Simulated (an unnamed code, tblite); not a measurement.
# The cluster V2B2: which spin state is lowest, part 2 of 3

Is the singlet the ground state of the cluster V2B2? Other spin states are computed and compared level by level.

unnamed code, Gaussian basis; as each input shows. The steps go on from the part before.

**13. Triplet, revPBE-D4/def2-TZVP**

File in.yaml:

```yaml
crystal:
  periodic: [false, false, false]
  atoms:
    - {symbol: V, position_ang: [-0.832738, 0.177642, -0.964957]}
    - {symbol: V, position_ang: [-0.584619, -0.942519, 0.793799]}
    - {symbol: B, position_ang: [0.348635, 0.956438, 0.501961]}
    - {symbol: B, position_ang: [1.068722, -0.191561, -0.330803]}
basis:
  gaussian: {orbitals: def2-TZVP, initial_orbitals: start.molden}
magnetization: {spin_polarized: true, initial_magnetization: 2}
hamiltonian: {xc: {name: revPBE}, dispersion: d4}
scf: {omitted_lower_state_checks: [starts]}
output: {orbitals: {seedname: orbitals}}
```

Run with:

```
dft run in.yaml --threads 4 --pin off --events-out ev --progress --plain --max-ram 3916MiB
```

Log, cut to the lines that bear on the results:

```text
Functional definition: revPBE
  name "revPBE"
  cite "Zhang & Yang, Phys. Rev. Lett. 80, 890 (1998) doi:10.1103/PhysRevLett.80.890"
  cite "Perdew, Burke & Ernzerhof, Phys. Rev. Lett. 77, 3865 (1996) doi:10.1103/PhysRevLett.77.3865"
[...]
1206 factors; their error is unknown
[...]
mean field -52717.56341588 eV, -1937.3347222858 hartree, gradient 1.4e-5 eV, S^2 2.685528; 0 other end points of the search recorded, 0 dependent functions left out
reference -52717.56346236 eV, -1937.3347239936 hartree; 29, 27 occupied and 123, 125 virtual orbitals, 1206 factors
Total energy: -52717.84392173 eV, -1937.3450306854 hartree
Checks for a lower state left out: starts
```

Run time: 1.5 s. Hardware: 4 threads of AMD EPYC 9R45, shared host.

HOMO -4.10 eV, LUMO -3.55 eV (over both spins); ⟨S²⟩ 2.686 (pure: 2.00). Doubts: spin contamination.

**14. Triplet, HF/STO-3G**

in.yaml: that of step 13 with these lines changed.

```diff
@@ -8,5 +8,5 @@
 basis:
-  gaussian: {orbitals: def2-TZVP, initial_orbitals: start.molden}
+  gaussian: {orbitals: STO-3G}
 magnetization: {spin_polarized: true, initial_magnetization: 2}
-hamiltonian: {xc: {name: revPBE}, dispersion: d4}
+hamiltonian: {xc: hf}
 scf: {omitted_lower_state_checks: [starts]}
```

Launched as before.

Log, cut to the lines that bear on the results:

```text
Functional definition: HF
  name "HF"
  cite "Fock, Z. Phys. 61, 126 (1930) doi:10.1007/BF01340294"
  parent pbe
[...]
637 factors; integrals over basis functions are off by at most 4.1e-4 eV
[...]
mean field -52098.02080498 eV, -1914.5669512763 hartree, gradient 9.6e-6 eV, S^2 4.749763; 0 other end points of the search recorded, 0 dependent functions left out
reference -52098.02080498 eV, -1914.5669512763 hartree; 29, 27 occupied and 17, 19 virtual orbitals, 637 factors
Total energy: -52098.02080498 eV, -1914.5669512763 hartree
Checks for a lower state left out: starts
```

Run time: 0.6 s. Hardware: 4 threads of AMD EPYC 9R45, shared host.

HOMO -3.40 eV, LUMO 5.40 eV (over both spins); ⟨S²⟩ 4.750 (pure: 2.00). Doubts: spin contamination.

**15. Triplet, RPA/def2-TZVP**

in.yaml: that of step 14 with these lines changed.

```diff
@@ -8,6 +8,6 @@
 basis:
-  gaussian: {orbitals: STO-3G}
+  gaussian: {orbitals: def2-TZVP, initial_orbitals: start.molden}
 magnetization: {spin_polarized: true, initial_magnetization: 2}
-hamiltonian: {xc: hf}
+hamiltonian: {xc: pbe}
+correlation: {method: rpa}
 scf: {omitted_lower_state_checks: [starts]}
-output: {orbitals: {seedname: orbitals}}
```

The command is unchanged.

Log, cut to the lines that bear on the results:

```text
Functional definition: PBE
  name "PBE"
  cite "Perdew, Burke & Ernzerhof, Phys. Rev. Lett. 77, 3865 (1996) doi:10.1103/PhysRevLett.77.3865"
  parent pbe
[...]
1176 factors; integrals over basis functions are off by at most 7.5e-4 eV
[...]
mean field -52708.90839653 eV, -1937.0166561911 hartree, gradient 1.3e-6 eV, S^2 2.598063; 0 other end points of the search recorded, 0 dependent functions left out
12 core orbitals not correlated: weight in the atoms' cores, before any rotation towards them, 1.000 or more for the frozen orbitals, at most 0.000 for the correlated occupied ones
reference -52641.25718993 eV, -1934.5305202041 hartree; 17, 15 occupied and 123, 125 virtual orbitals, 1176 factors
Total energy: -52689.19863468 eV, -1936.2923358029 hartree
Checks for a lower state left out: starts
```

Wall time 2.1 s (4 threads of AMD EPYC 9R45, shared host).

⟨S²⟩ 2.598 (pure: 2.00). Doubts: spin contamination.

**16. Fields of the triplet**

The fields below are evaluated on a grid from the run's orbitals.

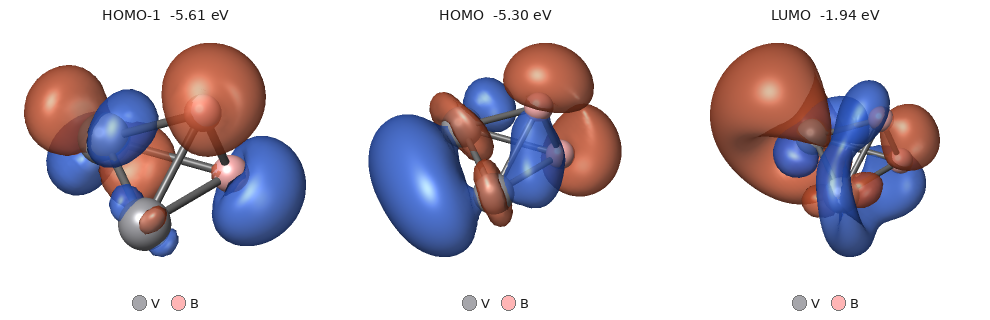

PBE0-D4/def2-TZVP orbitals (alpha spin) near the gap, drawn at the value that encloses 70 % of each; the two colours are the two signs.

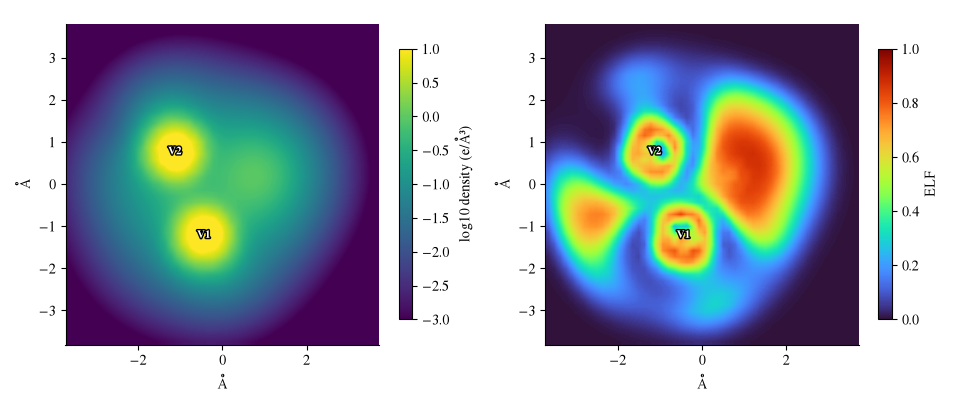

Density (left) and ELF (right) in a plane through or near 2 of the atoms.

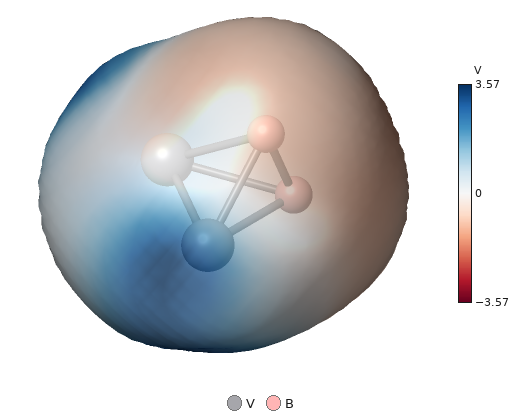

The potential that a unit positive charge feels on the 0.002 e/bohr³ surface, from -1.37 V near B3 to 3.57 V near V2.

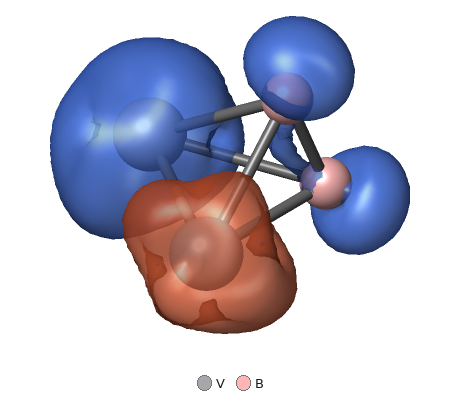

Spin density at ±0.1 e/Å³ (alpha excess blue, beta excess red).

**17. Triplet less singlet**

The singlet's energies are those of its earlier runs, whose logs aren't repeated here.

| level | triplet less singlet (kcal/mol) | time |
| --- | --- | --- |
| GFN1-xTB | -77.5 | – |
| GFN2-xTB | -71.2 | – |
| HF/STO-3G† | -112.7 | 0.85 s |
| HF/def2-TZVP† | -175.7 | 4.8 s |
| PBE-D4/def2-TZVP† | +6.0 | 2.2 s |
| revPBE-D4/def2-TZVP† | +3.6 | 2.1 s |
| r2SCAN-D4/def2-TZVP† | -6.4 | 4.6 s |
| PBE0-D4/def2-TZVP† | -17.0 | 4.3 s |
| BHLYP-D4/def2-TZVP† | -57.3 | 8.2 s |
| ωB97M-V/def2-TZVP† | -18.9 | 26 s |
| PBE-QIDH/def2-TZVP† | +43.1 | 21 s |
| RPA/def2-TZVP† | +5.5 | 6.9 s |

Times add the two runs. † marks a level with a doubtful state (flagged, unstable, out of aufbau order, or strongly spin-contaminated); such levels are left out of the summary. Tight binding without a spin term can't rank spin states.

**18. Relaxing the quintet**

File in.yaml:

```yaml
crystal:
  periodic: [false, false, false]
  atoms:
    - {symbol: V, position_ang: [-0.909173, 0.060500, -0.869765]}
    - {symbol: V, position_ang: [-0.635477, -0.870923, 0.651323]}
    - {symbol: B, position_ang: [0.423836, 0.960763, 0.512371]}
    - {symbol: B, position_ang: [1.120814, -0.150340, -0.293929]}
basis:
  gaussian: {orbitals: def2-SVP}
magnetization: {spin_polarized: true, initial_magnetization: 4}
hamiltonian: {xc: r2scan, dispersion: d4}
scf: {omitted_lower_state_checks: [starts]}
output: {orbitals: {seedname: orbitals}}
relax: {f_tol: 0.02, max_steps: 100}
```

Same command.

Log, cut to the lines that bear on the results:

```text
Functional definition: r2SCAN
  name "r2SCAN"
  cite "Furness, Kaplan, Ning, Perdew & Sun, J. Phys. Chem. Lett. 11, 8208 (2020) doi:10.1021/acs.jpclett.0c02405"
  cite "Furness, Kaplan, Ning, Perdew & Sun, J. Phys. Chem. Lett. 11, 9248 (2020) doi:10.1021/acs.jpclett.0c03077"
  parent r2scan
[...]
1072 factors; their error is unknown
[...]
Atom 0 at    -0.845147     0.175063    -0.972095 Å, force    -0.003431     0.001127    -0.004612 eV/Å
Atom 1 at    -0.530227    -0.896692     0.777620 Å, force    -0.001957    -0.003953     0.003846 eV/Å
Atom 2 at     0.319031     0.948554     0.523565 Å, force     0.006290    -0.004334    -0.003713 eV/Å
Atom 3 at     1.056343    -0.226925    -0.329090 Å, force    -0.000902     0.007160     0.004478 eV/Å
Dipole moment:    -0.914918    -0.480038    -0.129367 e Å
Checks for a lower state left out: starts
```

Wall time 32 s (4 threads of AMD EPYC 9R45, shared host).

Along the way:

| step | energy from step 1 (eV) | largest force component (eV/Å) |
| --- | --- | --- |
| 1 | 0.0000 | 1.9111 |
| 2 | -0.2129 | 1.0043 |
| 3 | -0.3590 | 2.1487 |
| 4 | -0.5065 | 0.6815 |
| 5 | -0.5275 | 0.0411 |
| 6 | -0.5277 | 0.0072 |

Close pairs (by a distance rule), those that changed most:

| bond | before (Å) | after (Å) | change (Å) |
| --- | --- | --- | --- |
| V1–V2 | 1.804 | 2.076 | +0.271 |
| B3–B4 | 1.540 | 1.629 | +0.089 |
| V1–B3 | 2.121 | 2.047 | -0.074 |
| V2–B4 | 2.121 | 2.047 | -0.074 |
| V1–B4 | 2.121 | 2.047 | -0.073 |
| V2–B3 | 2.121 | 2.047 | -0.073 |

**19. Quintet, first pass, PBE0-D4/def2-SVP**

File in.yaml:

```yaml
crystal:
  periodic: [false, false, false]
  atoms:
    - {symbol: V, position_ang: [-0.845147, 0.175063, -0.972095]}
    - {symbol: V, position_ang: [-0.530227, -0.896692, 0.777620]}
    - {symbol: B, position_ang: [0.319031, 0.948554, 0.523565]}
    - {symbol: B, position_ang: [1.056343, -0.226925, -0.329090]}
basis:
  gaussian: {orbitals: def2-SVP, initial_orbitals: start.molden}
magnetization: {spin_polarized: true, initial_magnetization: 4}
hamiltonian: {xc: pbe0, dispersion: d4}
output: {orbitals: {seedname: orbitals}}
```

Same command.

Log, cut to the lines that bear on the results:

```text
Functional definition: PBE0
  name "PBE0"
  cite "Adamo & Barone, J. Chem. Phys. 110, 6158 (1999) doi:10.1063/1.478522"
  cite "Perdew, Burke & Ernzerhof, Phys. Rev. Lett. 77, 3865 (1996) doi:10.1103/PhysRevLett.77.3865"
  parent pbe
[...]
989 factors; integrals over basis functions are off by at most 9.3e-4 eV
[...]
mean field -52699.38035728 eV, -1936.6665072070 hartree, gradient 7.5e-6 eV, S^2 6.494701; 9 other end points of the search recorded, 0 dependent functions left out
reference -52699.38039289 eV, -1936.6665085157 hartree; 30, 26 occupied and 60, 64 virtual orbitals, 989 factors
Total energy: -52699.48349055 eV, -1936.6702972847 hartree
```

It took 4.9 s on 4 threads of AMD EPYC 9R45, shared host.

From the report: HOMO -5.15 eV, LUMO -2.20 eV (over both spins); ⟨S²⟩ 6.495 (pure: 6.00). Doubts: spin contamination.

**20. Quintet, GFN1-xTB**

Tight binding, by tblite at 300 K electronic temperature and without a spin-polarisation term:

```python
tblite.interface.Calculator('GFN1-xTB', numbers, positions, charge=0, uhf=4).singlepoint()
```

Energy -147.7392 eV.

**21. Quintet, GFN2-xTB**

Tight binding, by tblite at 300 K electronic temperature and without a spin-polarisation term:

```python
tblite.interface.Calculator('GFN2-xTB', numbers, positions, charge=0, uhf=4).singlepoint()
```

Energy -162.9035 eV.

**22. Quintet, PBE0-D4/def2-TZVP**

in.yaml: that of step 19 with these lines changed.

```diff
@@ -8,5 +8,6 @@
 basis:
-  gaussian: {orbitals: def2-SVP, initial_orbitals: start.molden}
+  gaussian: {orbitals: def2-TZVP, initial_orbitals: start.molden}
 magnetization: {spin_polarized: true, initial_magnetization: 4}
 hamiltonian: {xc: pbe0, dispersion: d4}
+scf: {omitted_lower_state_checks: [starts]}
 output: {orbitals: {seedname: orbitals}}
```

Launched as before.

Log, cut to the lines that bear on the results:

```text
Functional definition: PBE0
  name "PBE0"
  cite "Adamo & Barone, J. Chem. Phys. 110, 6158 (1999) doi:10.1063/1.478522"
  cite "Perdew, Burke & Ernzerhof, Phys. Rev. Lett. 77, 3865 (1996) doi:10.1103/PhysRevLett.77.3865"
  parent pbe
[...]
1352 factors; their error is unknown
[...]
mean field -52707.70679391 eV, -1936.9724981095 hartree, gradient 9.2e-6 eV, S^2 6.491348; 0 other end points of the search recorded, 0 dependent functions left out
reference -52707.70682222 eV, -1936.9724991499 hartree; 30, 26 occupied and 122, 126 virtual orbitals, 1352 factors
Total energy: -52707.80991988 eV, -1936.9762879189 hartree
Checks for a lower state left out: starts
```

It took 4.1 s on 4 threads of AMD EPYC 9R45, shared host; peak memory 0.78 GiB.

From the report: HOMO -5.37 eV, LUMO -2.55 eV (over both spins); ⟨S²⟩ 6.491 (pure: 6.00). Doubts: spin contamination.

**23. Quintet, PBE-D4/def2-TZVP**

in.yaml: that of step 22 with these lines changed.

```diff
@@ -10,3 +10,3 @@
 magnetization: {spin_polarized: true, initial_magnetization: 4}
-hamiltonian: {xc: pbe0, dispersion: d4}
+hamiltonian: {xc: pbe, dispersion: d4}
 scf: {omitted_lower_state_checks: [starts]}
```

Launched as before.

Log, cut to the lines that bear on the results:

```text
Functional definition: PBE
  name "PBE"
  cite "Perdew, Burke & Ernzerhof, Phys. Rev. Lett. 77, 3865 (1996) doi:10.1103/PhysRevLett.77.3865"
  parent pbe
[...]
1206 factors; their error is unknown
[...]
mean field -52708.70514904 eV, -1937.0091869836 hartree, gradient 3.0e-6 eV, S^2 6.030025; 0 other end points of the search recorded, 0 dependent functions left out
reference -52708.70518623 eV, -1937.0091883503 hartree; 30, 26 occupied and 122, 126 virtual orbitals, 1206 factors
Total energy: -52708.82868227 eV, -1937.0137267461 hartree
Checks for a lower state left out: starts
```

Run time: 1.6 s. Hardware: 4 threads of AMD EPYC 9R45, shared host.

HOMO -4.17 eV, LUMO -4.03 eV (over both spins); ⟨S²⟩ 6.030 (pure: 6.00).

**24. Quintet, r2SCAN-D4/def2-TZVP**

in.yaml: that of step 23 with these lines changed.

```diff
@@ -10,3 +10,3 @@
 magnetization: {spin_polarized: true, initial_magnetization: 4}
-hamiltonian: {xc: pbe, dispersion: d4}
+hamiltonian: {xc: r2scan, dispersion: d4}
 scf: {omitted_lower_state_checks: [starts]}
```

Launched as before.

Log, cut to the lines that bear on the results:

```text
Functional definition: r2SCAN
  name "r2SCAN"
  cite "Furness, Kaplan, Ning, Perdew & Sun, J. Phys. Chem. Lett. 11, 8208 (2020) doi:10.1021/acs.jpclett.0c02405"
  cite "Furness, Kaplan, Ning, Perdew & Sun, J. Phys. Chem. Lett. 11, 9248 (2020) doi:10.1021/acs.jpclett.0c03077"
  parent r2scan
[...]
1206 factors; their error is unknown
[...]
mean field -52719.78261485 eV, -1937.4162763437 hartree, gradient 6.0e-6 eV, S^2 6.074295; 0 other end points of the search recorded, 0 dependent functions left out
reference -52719.78263683 eV, -1937.4162771515 hartree; 30, 26 occupied and 122, 126 virtual orbitals, 1206 factors
Total energy: -52719.80474700 eV, -1937.4170896851 hartree
Checks for a lower state left out: starts
```

Run time: 7.5 s. Hardware: 4 threads of AMD EPYC 9R45, shared host.

HOMO -4.51 eV, LUMO -3.58 eV (over both spins); ⟨S²⟩ 6.074 (pure: 6.00).

**25. Quintet, ωB97M-V/def2-TZVP**

in.yaml: that of step 24 with these lines changed.

```diff
@@ -10,3 +10,3 @@
 magnetization: {spin_polarized: true, initial_magnetization: 4}
-hamiltonian: {xc: r2scan, dispersion: d4}
+hamiltonian: {xc: {name: wB97M-V}}
 scf: {omitted_lower_state_checks: [starts]}
```

Same command.

Log, cut to the lines that bear on the results:

```text
Functional definition: wB97M-V
  name "wB97M-V"
  cite "Mardirossian & Head-Gordon, J. Chem. Phys. 144, 214110 (2016) doi:10.1063/1.4952647"
  cite "Becke, J. Chem. Phys. 107, 8554 (1997) doi:10.1063/1.475007"
  cite "Vydrov & Van Voorhis, J. Chem. Phys. 133, 244103 (2010) doi:10.1063/1.3521275"
  # Of w^i u^j: cxij and so on, Table III.
[...]
  gx(w, u) = 1 - cx + cx01*u + cx10*w
[...]
1244 factors; their error is unknown
242 factors; integrals over basis functions are off by at most 5.8e-6 eV
[...]
mean field -52716.04235846 eV, -1937.2788244566 hartree, gradient 7.1e-6 eV, S^2 6.536496; 0 other end points of the search recorded, 0 dependent functions left out
reference -52716.04240109 eV, -1937.2788260231 hartree; 30, 26 occupied and 122, 126 virtual orbitals, 1244 factors
Total energy: -52716.04240109 eV, -1937.2788260231 hartree
Checks for a lower state left out: starts
```

It took 16 s on 4 threads of AMD EPYC 9R45, shared host; peak memory 1 GiB.

From the report: HOMO -7.28 eV, LUMO -0.82 eV (over both spins); ⟨S²⟩ 6.536 (pure: 6.00). Doubts: spin contamination.

(Part 2 of 3 ends here.)
